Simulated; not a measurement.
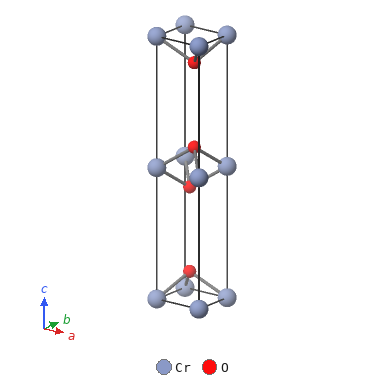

System: CrO₂, space group Cmcm (No. 63). The picture shows the cell.

Structure:
```
CELL_PARAMETERS angstrom
1.43186 -2.61352 0.00000
1.43186 2.61352 0.00000
0.00000 0.00000 10.78849
ATOMIC_POSITIONS crystal
Cr 0.00000 0.00000 0.50000
Cr 0.00000 0.00000 0.00000
O 0.66410 0.33590 0.58920
O 0.66410 0.33590 0.91080
O 0.33590 0.66410 0.41080
O 0.33590 0.66410 0.08920
```

Method: several magnetic starts of one crystal ranked at fixed atoms, signs over the magnetic atoms (u up, d down); plane-wave DFT of a periodic cell. Level: PBE.

```
                setting        value
            cell charge          0 e
exact exchange fraction            0
             potentials  PAW default
            wave cutoff       420 eV
                 k mesh      14x14x4
        occupation rule     Gaussian
       occupation width       0.1 eV
```

Key: 1 = non-magnetic; 2 = ferromagnetic; 3 = parallel large; 4 = antiferromagnetic (signs ud); 5 = parallel small.

What does the calculation give for the energy above the lowest of each magnetic start?

Among these starts the lowest are no. 2, no. 3, no. 5 and no. 4, which are equal within what the calculation resolves; no. 1 is 254 meV/atom higher.

```
magnetic start  energy above the lowest (meV/atom)  largest site moment (μB)        final order
         no. 1                                 254                     0.000       non-magnetic
         no. 2                                   0                     1.769      ferromagnetic
         no. 3                                   0                     1.769      ferromagnetic
         no. 4                                   0                     1.769  antiferromagnetic
         no. 5                                   0                     1.769      ferromagnetic
```

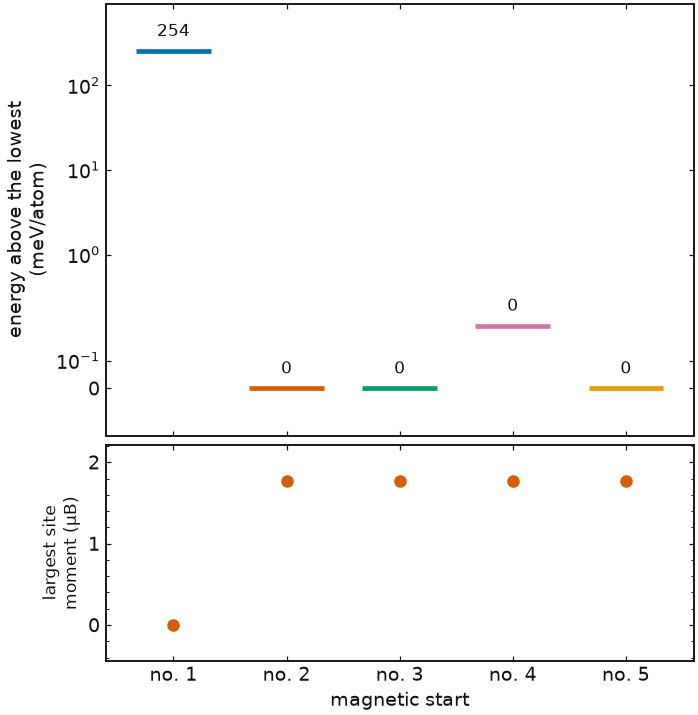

The energy axis is linear near zero and logarithmic beyond.

Run times: 5 timed runs behind this (PBE single point; inputs of 6 atoms) took 6.5 to 29 s of wall time each (median 23 s), on one thread of AMD EPYC 9R45 (Zen 5). Launch command: `dft run input.yaml --threads 1 --pin off --max-ram 2560MiB --backend cpu --events-out ev --progress --plain --runs-dir out`. The hosts were shared, so the times are rough. The program was a development build.
